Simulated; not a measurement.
# 1H-MoS₂ monolayer stretched by 3 %: valence photoemission at four photon energies

1H-MoS₂ monolayer stretched by 3 %, a = 3.264 Å in the plane. Calculated with the PBEsol functional (a plane-wave cutoff of 420 eV and 12 × 12 × 1 k-points). Each shell's density of states is weighted with its atomic cross section and its angular factor (unpolarised light, analyser at 45°) and broadened (Gaussian of 0.3 eV, Lorentzian of 0.2 eV growing by 0.05 eV per eV of depth). Atoms further below the surface count less.

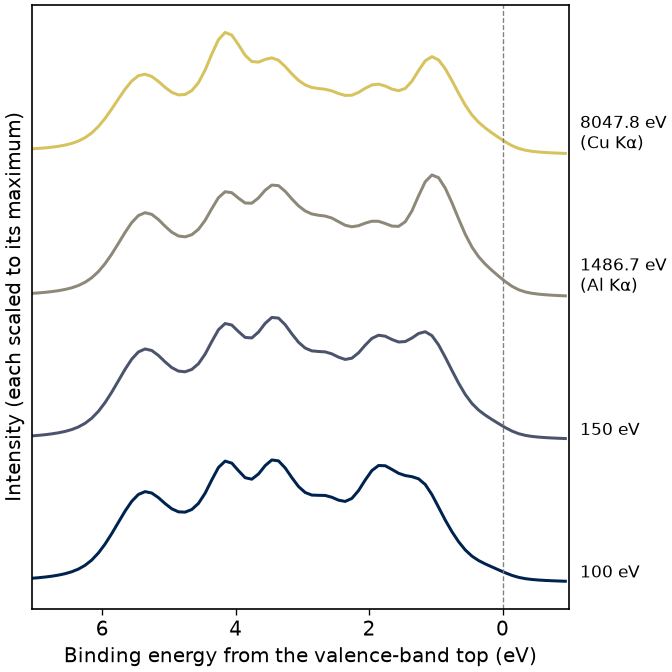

Shares of the plotted intensity:

```
    photon energy  S 3p (%)  Mo 4d (%)  S 3s (%)
           100 eV        87          9         4
           150 eV        68         28         3
1486.7 eV (Al Kα)        33         60         6
8047.8 eV (Cu Kα)        28         46        20
```

Mo 4d gives 9 % of the plotted intensity at 100 eV and 46 % at 8047.8 eV. Another strong line lies outside the plot: S 3s at 12.6 eV.

Kohn–Sham levels stand in for ionisation energies here, which is an approximation.

Run time: 18 s on 4 threads of Intel Xeon at 2.50GHz (Skylake/Cascade Lake), shared host (SCF, states at listed k-points and DOS, PBEsol, MoS2, 3 atoms, k-mesh 12×12×1, cutoff 420 eV).
